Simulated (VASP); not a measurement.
**FeP: structure and properties in VASP**

Wanted: the relaxed cell of FeP and its properties. The steps: full relaxation (r2SCAN), second relaxation, single point with fields (r2SCAN), band structure (r2SCAN), total and projected DOS (r2SCAN), field gradients at the nuclei (r2SCAN), volume scan with r2SCAN, fit for r2SCAN and total energy, forces and stress (r2SCAN), changed input. The start is a cell from a database of measured crystal structures.

Program: VASP 6.6.1. Level of theory: r2SCAN, spin-polarised from a ferromagnetic start; plane waves and PAW (Fe, P). Results are calculated unless marked as measured.

The experiments to compare with:

For FeP, orthorhombic MnP-type (earlier literature study), “Frustration model and spin excitations in the helimagnet FeP” (2022, arxiv:2201.10358) quotes earlier work: moment of Fe (ordered moment per Fe in double-helix state) about 0.4 μB [literature value quoted in the introduction; moment in the double-helix state].

**1. The starting structure**

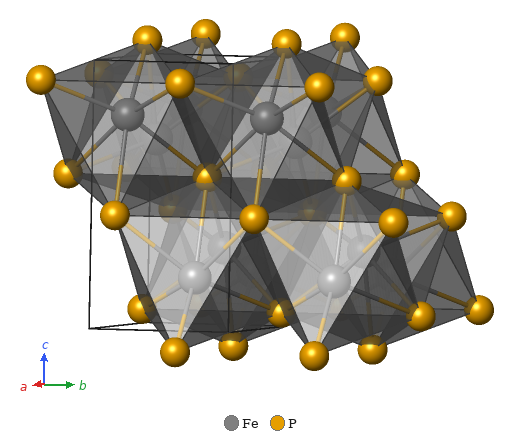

The starting structure, seen slightly off an axis (iron grey, phosphorus orange). 1×2×1 cells are drawn. Some periodic images of atoms are drawn too.

**2. Full relaxation (r2SCAN)**

The start need not lie at this functional's minimum. ISIF = 3 frees volume, shape and positions, and EDIFFG sets the threshold on forces and stress at which the search stops. r2SCAN adds the kinetic-energy density, costs more than a GGA and is run with LASPH.

Input file INCAR:

```
SYSTEM = FeP
PREC = Accurate
ENCUT = 400
EDIFF = 1E-06
NELM = 100
ISMEAR = 0
SIGMA = 0.05
LREAL = .FALSE.
ALGO = Normal
METAGGA = R2SCAN
LASPH = .TRUE.
NBANDS = 45
ISPIN = 2
MAGMOM = 3 3 3 3 0 0 0 0
LMAXMIX = 4
LORBIT = 11
LWAVE = .FALSE.
LCHARG = .FALSE.
KPAR = 4
IBRION = 2
NSW = 60
ISIF = 3
EDIFFG = -0.01
```

Input file POSCAR:

```
FeP
1.0
    5.1870000000      0.0000000000      0.0000000000
    0.0000000000      3.0930000000      0.0000000000
    0.0000000000      0.0000000000      5.7930000000
Fe P
4 4
Direct
    0.9950000000      0.7500000000      0.2000000000
    0.0050000000      0.2500000000      0.8000000000
    0.5050000000      0.2500000000      0.7000000000
    0.4950000000      0.7500000000      0.3000000000
    0.8100000000      0.7500000000      0.5700000000
    0.1900000000      0.2500000000      0.4300000000
    0.6900000000      0.2500000000      0.0700000000
    0.3100000000      0.7500000000      0.9300000000
```

Input file KPOINTS:

```
Automatic mesh
0
Gamma
4 6 4
0 0 0
```

The projector-augmented-wave data sets are Fe and P (PBE family, release 64).

On the command line:

```sh
mpirun -np 4 vasp_std
```

The log of the run:

```text
[banner, memory and clock lines left out]
running    4 mpi-ranks, on    1 nodes
 distrk:  each k-point on    1 cores,    4 groups
 distr:  one band on    1 cores,    1 groups

 POSCAR found type information on POSCAR FeP
 POSCAR found :  2 types and       8 ions
|                                                                             |
|               ----> ADVICE to this user running VASP <----                  |
|                                                                             |
|     You enforced a specific xc type in the INCAR file but a different       |
|     [... a line on the potential file left out ...]
|     I HOPE YOU KNOW WHAT YOU ARE DOING!                                     |
|                                                                             |

 LDA part: xc-table for (None), standard interpolation
 POSCAR, INCAR and KPOINTS ok, starting setup
 FFT: planning ... GRIDC
 FFT: planning ... GRID_SOFT
 FFT: planning ... GRID
 WAVECAR not read
 entering main loop
       N       E                     dE             d eps       ncg     rms          rms(c)
DAV:   1     0.339572983220E+03    0.33957E+03   -0.18501E+04  6480   0.111E+03
DAV:   2    -0.709834199221E+02   -0.41056E+03   -0.38167E+03  6535   0.298E+02
DAV:   3    -0.106683486900E+03   -0.35700E+02   -0.33202E+02  7296   0.101E+02
DAV:   4    -0.108257339436E+03   -0.15739E+01   -0.15505E+01  8516   0.207E+01
DAV:   5    -0.108306583381E+03   -0.49244E-01   -0.49188E-01  8238   0.335E+00    0.366E+01
DAV:   6    -0.108100037167E+03    0.20655E+00   -0.81504E+01  8381   0.121E+02    0.363E+01
DAV:   7    -0.953781200178E+02    0.12722E+02   -0.32834E+01  7592   0.871E+01    0.119E+01
DAV:   8    -0.964183357886E+02   -0.10402E+01   -0.40225E+00  7748   0.838E+00    0.575E+00
DAV:   9    -0.964333960380E+02   -0.15060E-01   -0.28334E-01  8971   0.606E+00    0.250E+00
DAV:  10    -0.964781802666E+02   -0.44784E-01   -0.79941E-02  9852   0.269E+00    0.175E+00
DAV:  11    -0.965164277947E+02   -0.38248E-01   -0.40650E-02  9879   0.213E+00    0.123E+00
DAV:  12    -0.965411517943E+02   -0.24724E-01   -0.57563E-02  9974   0.228E+00    0.577E-01
DAV:  13    -0.965458650441E+02   -0.47132E-02   -0.12046E-02  9577   0.990E-01    0.328E-01
DAV:  14    -0.965473031795E+02   -0.14381E-02   -0.21583E-03  9885   0.468E-01    0.165E-01
DAV:  15    -0.965475190782E+02   -0.21590E-03   -0.50151E-04  8161   0.195E-01    0.713E-02
DAV:  16    -0.965476076210E+02   -0.88543E-04   -0.22347E-04  9397   0.150E-01    0.370E-02
DAV:  17    -0.965476225238E+02   -0.14903E-04   -0.44198E-05  9448   0.739E-02    0.138E-02
DAV:  18    -0.965476264619E+02   -0.39381E-05   -0.48948E-06  7046   0.212E-02    0.635E-03
DAV:  19    -0.965476269785E+02   -0.51661E-06   -0.76587E-07  3867   0.876E-03
   1 F= -.96547627E+02 E0= -.96545952E+02  d E =-.965476E+02  mag=     2.1108
 curvature:   0.00 expect dE= 0.000E+00 dE for cont linesearch  0.000E+00
 trial: gam= 0.00000 g(F)=  0.297E-01 g(S)=  0.527E+00 ort = 0.000E+00 (trialstep = 0.100E+01)
 search vector abs. value=  0.556E+00
 bond charge predicted
       N       E                     dE             d eps       ncg     rms          rms(c)
DAV:   1    -0.997098752394E+02   -0.31622E+01   -0.57904E+01  7344   0.795E+01    0.195E+01
DAV:   2    -0.995551503669E+02    0.15472E+00   -0.19219E+01  8086   0.674E+01    0.140E+01
DAV:   3    -0.965450056332E+02    0.30101E+01   -0.66135E+00  7726   0.433E+01    0.456E+00
DAV:   4    -0.964751153482E+02    0.69890E-01   -0.82748E-01  8759   0.515E+00    0.169E+00
DAV:   5    -0.964526470807E+02    0.22468E-01   -0.37537E-02  9332   0.241E+00    0.104E+00
DAV:   6    -0.964524478453E+02    0.19924E-03   -0.60548E-03  7390   0.522E-01    0.675E-01
DAV:   7    -0.964507121070E+02    0.17357E-02   -0.31653E-03  7224   0.323E-01    0.223E-01
DAV:   8    -0.964507425110E+02   -0.30404E-04   -0.26346E-04  9713   0.147E-01    0.963E-02
DAV:   9    -0.964507459553E+02   -0.34444E-05   -0.35082E-05  7828   0.392E-02    0.348E-02
DAV:  10    -0.964507452190E+02    0.73637E-06   -0.28526E-06  6280   0.204E-02
   2 F= -.96450745E+02 E0= -.96450035E+02  d E =0.968818E-01  mag=     1.9380
[... from here on, the cycles between the ionic steps are left out ...]
   3 F= -.96675842E+02 E0= -.96674694E+02  d E =-.128215E+00  mag=     1.9918
   4 F= -.96675858E+02 E0= -.96674718E+02  d E =-.128231E+00  mag=     1.9899
   5 F= -.96686237E+02 E0= -.96685327E+02  d E =-.103794E-01  mag=     1.9577
   6 F= -.96689956E+02 E0= -.96689251E+02  d E =-.140984E-01  mag=     1.9423
   7 F= -.96691657E+02 E0= -.96690977E+02  d E =-.170128E-02  mag=     1.9406
   8 F= -.96691715E+02 E0= -.96691032E+02  d E =-.175940E-02  mag=     1.9408
   9 F= -.96692017E+02 E0= -.96691358E+02  d E =-.301489E-03  mag=     1.9396
  10 F= -.96692153E+02 E0= -.96691487E+02  d E =-.437963E-03  mag=     1.9400
  11 F= -.96692152E+02 E0= -.96691485E+02  d E =-.436747E-03  mag=     1.9400
  12 F= -.96692312E+02 E0= -.96691639E+02  d E =-.159797E-03  mag=     1.9404
 trial-energy change:   -0.000160  1 .order   -0.000161   -0.000228   -0.000093
 step:   1.6080(harm=  1.6080)  dis= 0.00223  next Energy=   -96.692344 (dE=-0.192E-03)
 bond charge predicted
       N       E                     dE             d eps       ncg     rms          rms(c)
DAV:   1    -0.966923144548E+02   -0.30130E-05   -0.14386E-02  6826   0.533E-01    0.628E-02
DAV:   2    -0.966923723064E+02   -0.57852E-04   -0.52717E-04 10314   0.217E-01    0.492E-02
DAV:   3    -0.966923468450E+02    0.25461E-04   -0.88840E-05  8101   0.138E-01    0.214E-02
DAV:   4    -0.966923460590E+02    0.78601E-06   -0.10798E-05  8683   0.264E-02    0.911E-03
DAV:   5    -0.966923463924E+02   -0.33344E-06   -0.10021E-06  3624   0.886E-03
  13 F= -.96692346E+02 E0= -.96691670E+02  d E =-.194335E-03  mag=     1.9407
 curvature:  -1.06 expect dE=-0.155E-04 dE for cont linesearch -0.533E-07
 trial: gam= 0.10070 g(F)=  0.900E-05 g(S)=  0.562E-05 ort = 0.398E-05 (trialstep = 0.109E+01)
 search vector abs. value=  0.186E-04
 reached required accuracy - stopping structural energy minimisation
```

Wall time 8.3 min (4 MPI ranks of Intel Xeon 6975P-C (Granite Rapids), shared host); peak memory 1.2 GiB; 30 min of CPU time.

Lines that name or quote the potential files are left out of all logs, and their timing lines are given in words.

Parts of OUTCAR (step 2):

```text
ion  position               nearest neighbor table
   1  0.995  0.750  0.200-   8 2.26   6 2.28   6 2.28   7 2.34   7 2.34   5 2.35   4 2.66   4 2.66
                             2 2.79   2 2.79
   2  0.005  0.250  0.800-   7 2.26   5 2.28   5 2.28   8 2.34   8 2.34   6 2.35   3 2.66   3 2.66
                             1 2.79   1 2.79
   3  0.505  0.250  0.700-   6 2.26   8 2.28   8 2.28   5 2.34   5 2.34   7 2.35   2 2.66   2 2.66
                             4 2.79   4 2.79
   4  0.495  0.750  0.300-   5 2.26   7 2.28   7 2.28   6 2.34   6 2.34   8 2.35   1 2.66   1 2.66
                             3 2.79   3 2.79
   5  0.810  0.750  0.570-   4 2.26   2 2.28   2 2.28   3 2.34   3 2.34   1 2.35   6 2.63   6 2.63

  LATTYP: Found a simple orthorhombic cell.
 ALAT       =     3.0930000000
 B/A-ratio  =     1.6770126091
 C/A-ratio  =     1.8729388943

 Subroutine GETGRP returns: Found  8 space group operations
 (whereof  2 operations were pure point group operations)

The static configuration has the point symmetry S_2 .
 The point group associated with its full space group is D_2h.

 Found     36 irreducible k-points:

   k-points           NKPTS =     36   k-points in BZ     NKDIM =     36   number of bands    NBANDS=     45

   dimension x,y,z NGX =    36 NGY =   20 NGZ =   40
   dimension x,y,z NGXF=    72 NGYF=   40 NGZF=   80

   ENCUT  =  400.0 eV  29.40 Ry    5.42 a.u.   8.46  5.04  9.45*2*pi/ulx,y,z

   NELECT =      52.0000    total number of electrons

 k-points in reciprocal lattice and weights: Automatic mesh
   0.00000000  0.00000000  0.00000000       0.010
   0.25000000  0.00000000  0.00000000       0.021
   0.50000000  0.00000000  0.00000000       0.010
   0.00000000  0.16666667  0.00000000       0.021
   0.25000000  0.16666667  0.00000000       0.042
   0.50000000  0.16666667  0.00000000       0.021
   0.00000000  0.33333333  0.00000000       0.021
   0.25000000  0.33333333  0.00000000       0.042
   0.50000000  0.33333333  0.00000000       0.021
[...]
0.25000000  0.50000000  0.50000000       0.021
   0.50000000  0.50000000  0.50000000       0.010

 average (electrostatic) potential at core
       1 -44.6145       2 -44.6145       3 -44.6145       4 -44.6145       5 -82.5866
       6 -82.5866       7 -82.5866       8 -82.5866

 E-fermi :   9.7721

 spin component 1
 k-point     1 :       0.0000    0.0000    0.0000
  band No.  band energies     occupation
    ...
     23       8.6758      1.00000
     24       8.7288      1.00000
     25       8.7590      1.00000
     26       9.0761      1.00000
     27       9.0924      1.00000
     28       9.9291      0.00000
     29      11.1641      0.00000
     30      11.4278      0.00000
     31      12.9527      0.00000
     32      13.0849      0.00000
    ...

 k-point     2 :       0.2500    0.0000    0.0000
  band No.  band energies     occupation
    ...
     22       8.3788      1.00000
     23       8.4897      1.00000
     24       8.7790      1.00000
     25       9.0093      1.00000
     26       9.0479      1.00000
     27       9.9136      0.00003
     28      10.0412      0.00000
     29      11.7116      0.00000
     30      11.8972      0.00000
     31      11.9623      0.00000
    ...

 k-point     3 :       0.5000    0.0000    0.0000
  band No.  band energies     occupation
    ...
     22       8.1085      1.00000
     23       8.7680      1.00000
     24       8.7680      1.00000
     25       8.8978      1.00000
     26       8.8978      1.00000
     27      10.5521      0.00000
     28      10.5521      0.00000
     29      11.4715      0.00000
     30      11.4715      0.00000
     31      12.5784      0.00000
    ...

 k-point     4 :       0.0000    0.1667    0.0000
  band No.  band energies     occupation
    ...
     23       8.5888      1.00000
     24       8.7688      1.00000
     25       8.8969      1.00000
     26       8.9098      1.00000
     27       9.0680      1.00000
     28      10.0519      0.00000
     29      11.0702      0.00000
     30      11.6141      0.00000
     31      11.6417      0.00000
     32      11.8544      0.00000
    ...

 k-point     5 :       0.2500    0.1667    0.0000
  band No.  band energies     occupation
    ...
     23       8.4347      1.00000
     24       8.7624      1.00000
     25       9.0284      1.00000
     26       9.1221      1.00000
     27       9.3908      1.00000
     28      10.1668      0.00000
     29      11.1027      0.00000
     30      11.8421      0.00000
     31      12.0697      0.00000
     32      12.2701      0.00000
    ...

 k-point     6 :       0.5000    0.1667    0.0000
  band No.  band energies     occupation
    ...
     22       8.0159      1.00000
     23       8.7481      1.00000
     24       8.7481      1.00000
     25       9.0422      1.00000
     26       9.0422      1.00000
     27      10.2018      0.00000
     28      10.2018      0.00000
     29      10.9459      0.00000
     30      10.9459      0.00000
     31      12.5912      0.00000
    ...

  Total       -0.0239815      0.0004793     -0.0188656      0.0000000      0.0000000      0.0000000
  in kB       -0.4313435      0.0086207     -0.3393265      0.0000000      0.0000000      0.0000000
  external PRESSURE =      -0.2540164 kB  Pullay stress =       0.0000000 kB

  energy-cutoff  :      400.00
  volume of cell :       89.08
      direct lattice vectors                 reciprocal lattice vectors
     5.133319351 -0.000000000  0.000000000     0.194805725  0.000000000  0.000000000
    -0.000000000  3.038974931  0.000000000     0.000000000  0.329058325  0.000000000
     0.000000000  0.000000000  5.710037220     0.000000000  0.000000000  0.175130207

 POSITION                                       TOTAL-FORCE (eV/Angst)
 -----------------------------------------------------------------------------------
      0.00616      2.27923      1.15033         0.004400     -0.000000     -0.003977
      5.12716      0.75974      4.55971        -0.004400      0.000000      0.003977
      2.56050      0.75974      4.00535        -0.004400      0.000000     -0.003977
      2.57281      2.27923      1.70469         0.004400     -0.000000      0.003977
      4.15595      2.27923      3.23999         0.003357     -0.000000      0.000414
      0.97736      0.75974      2.47005        -0.003357      0.000000     -0.000414
      3.54402      0.75974      0.38497        -0.003357      0.000000      0.000414
      1.58930      2.27923      5.32507         0.003357     -0.000000     -0.000414
 -----------------------------------------------------------------------------------
    total drift:                                0.000000      0.000000     -0.000000

  FREE ENERGIE OF THE ION-ELECTRON SYSTEM (eV)
  ---------------------------------------------------
  free  energy   TOTEN  =       -96.6923463924 eV

  energy  without entropy=      -96.6909934411  energy(sigma->0) =      -96.69166992

 reached required accuracy - stopping structural energy minimisation

 total charge
# of ion       s       p       d       tot
------------------------------------------
    1        0.455   0.703   6.603   7.760
    2        0.455   0.703   6.603   7.760
    3        0.455   0.703   6.603   7.760
    4        0.455   0.703   6.603   7.760
    5        1.009   1.464   0.000   2.473
    6        1.009   1.464   0.000   2.473
    7        1.009   1.464   0.000   2.473
    8        1.009   1.464   0.000   2.473
--------------------------------------------------
tot          5.857   8.664  26.412  40.933

 magnetization (x)
# of ion       s       p       d       tot
------------------------------------------
    1        0.006  -0.001   0.540   0.545
    2        0.006  -0.001   0.540   0.545
    3        0.006  -0.001   0.540   0.545
    4        0.006  -0.001   0.540   0.545
    5       -0.003  -0.020   0.000  -0.023
    6       -0.003  -0.020   0.000  -0.023
    7       -0.003  -0.020   0.000  -0.023
    8       -0.003  -0.020   0.000  -0.023
--------------------------------------------------
tot          0.014  -0.086   2.159   2.087

[... 6 further parts left out ...]
```

CONTCAR:

```
FeP
   1.00000000000000
     5.1333193508772190   -0.0000000000000000    0.0000000000000000
    -0.0000000000000000    3.0389749313248626    0.0000000000000000
     0.0000000000000000    0.0000000000000000    5.7100372204079042
  Fe              P
     4     4
Direct
     0.0011990439676336    0.7500000000000000    0.2014574603890754
     0.9988009560323663    0.2500000000000000    0.7985425396109248
     0.4988009560323662    0.2500000000000000    0.7014574603890752
     0.5011990439676336    0.7500000000000000    0.2985425396109245
     0.8096038198505601    0.7500000000000000    0.5674199186116725
     0.1903961801494399    0.2500000000000000    0.4325800813883275
     0.6903961801494399    0.2500000000000000    0.0674199186116725
     0.3096038198505600    0.7500000000000000    0.9325800813883275
```

The magnetic state follows from one typed start and may not be the lowest. Experiment finds antiferromagnetic order in this phase (below 120 K, arxiv:2003.10968), so this ferromagnetic run describes another state. The k-mesh is coarse for a metal. The PAW data sets were made with PBE, which is usual practice but a small mismatch for other functionals. The run keeps the 8 symmetry operations of its start, so it cannot find a distortion of lower symmetry.

Step by step:

```tsv
step	energy less that of the first step (eV)	largest force (eV/Å)	pressure (GPa)	volume (Å³)
1	0.0000	0.3475	-9.19	92.94
2	0.0969	0.2669	15.58	84.25
3	-0.1282	0.2037	0.12	89.03
4	-0.1282	0.2010	0.31	88.95
5	-0.1386	0.1228	0.29	88.95
6	-0.1423	0.0514	0.29	88.94
7	-0.1440	0.0350	-0.51	89.22
8	-0.1441	0.0337	-0.38	89.17
9	-0.1444	0.0074	0.37	88.91
10	-0.1445	0.0160	0.12	89.00
11	-0.1445	0.0174	0.10	89.01
12	-0.1447	0.0101	0.00	89.05
13	-0.1447	0.0059	-0.03	89.08
```

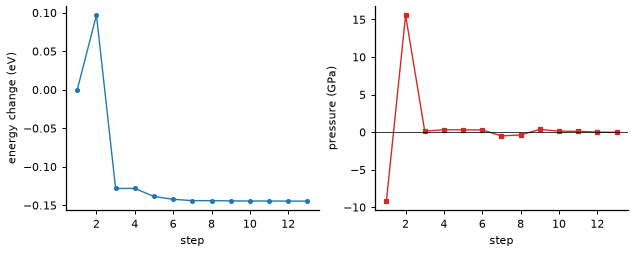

Energy and pressure along the relaxation.

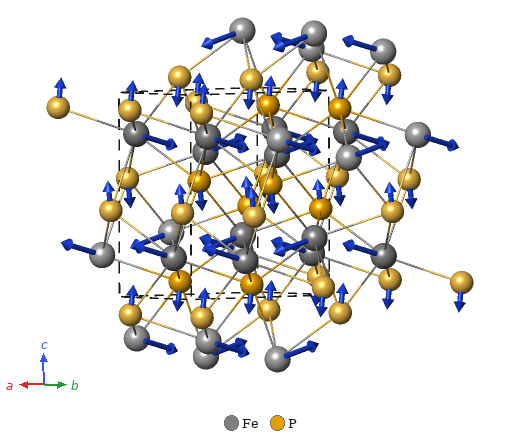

Displacements in the relaxation, exaggerated, measured against the changing cell; the longest in the cell stands for 0.03 Å. 1×2×1 cells are drawn. Some periodic images of atoms are drawn too.

```tsv
conventional cell, symmetrised	before	after	change
a (Å)	5.187	5.133	-1.0 %
b (Å)	3.093	3.039	-1.7 %
c (Å)	5.793	5.710	-1.4 %
volume (Å³/atom)	11.62	11.13	-4.2 %
```

The atoms that moved most (Å, as changes of fractional coordinates times the final cell):

```tsv
atom	dx	dy	dz	length
Fe4	0.032	0.000	-0.008	0.033
Fe2	-0.032	0.000	-0.008	0.033
Fe3	-0.032	0.000	0.008	0.033
Fe1	0.032	0.000	0.008	0.033
P7	0.002	0.000	-0.015	0.015
P5	-0.002	0.000	-0.015	0.015
P8	-0.002	0.000	0.015	0.015
P6	0.002	0.000	0.015	0.015
```

Final coordinates:

```
Fe P
1.0
     5.13332    0.00000    0.00000
     0.00000    3.03897    0.00000
     0.00000    0.00000    5.71004
Fe P
4 4
Direct
  0.00120 0.75000 0.20146
  0.99880 0.25000 0.79854
  0.49880 0.25000 0.70146
  0.50120 0.75000 0.29854
  0.80960 0.75000 0.56742
  0.19040 0.25000 0.43258
  0.69040 0.25000 0.06742
  0.30960 0.75000 0.93258
```

This step gave:

```
electrons                                         : 52
bands                                             : 45
irreducible k-points                              : 36
symmetry operations                               : 8
free energy (TOTEN)                               : -96.6923 eV
energy at zero smearing                           : -96.6917 eV
Fermi energy                                      : 9.772 eV
pressure                                          : -0.02540 GPa
moment of the cell, from the last line of the log : 1.941 μB
metallic                                          : yes
SCF cycles over all ionic steps                   : 102
```

Spin moment in the PAW sphere by atom:

```tsv
atom	spin moment in the PAW sphere (μB)
Fe1	0.545
Fe2	0.545
Fe3	0.545
Fe4	0.545
P5	-0.023
P6	-0.023
P7	-0.023
P8	-0.023
```

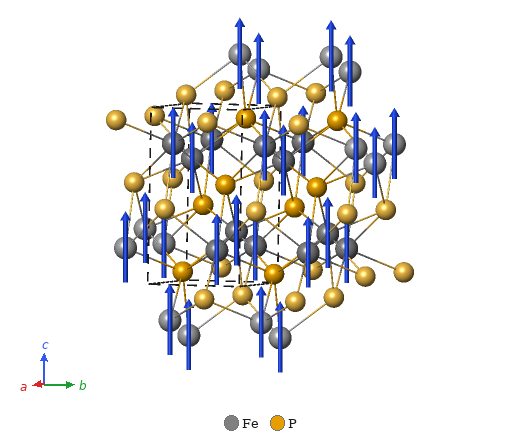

Spin moment in the PAW sphere as arrows, the longest 0.545 μB. Up and down stand for the sign. Arrows give size and sign along the axis of quantisation, drawn up and down the page. 1×2×1 cells are drawn. Some periodic images of atoms are drawn too.

It ends with a largest force of 0.006 eV/Å and a pressure of -0.03 GPa. The volume lies -4.2 % from that of the database's start, which holds the thermal and zero-point expansion of its experiment.

(Part 1 of 6 ends here.)

[Lines on the potential files, build, host, timing and source positions are cut from VASP's logs without a mark.]

[Logs are printed without paths, hosts, clocks, repeated set-up lines and the standing remarks that a program may print on its own settings, such as how far it seeks lower states.]

[Hosts, paths, dates, database ids (printed as entryN), source tags and the programs' standing remarks are cut or masked in the printed files.]

[A measured line is paired with the nearest computed mode of its activity, which favours agreement.]

[In band tables of VASP the shares of atoms and orbitals are scaled to a sum of 1 inside the atoms' spheres.]
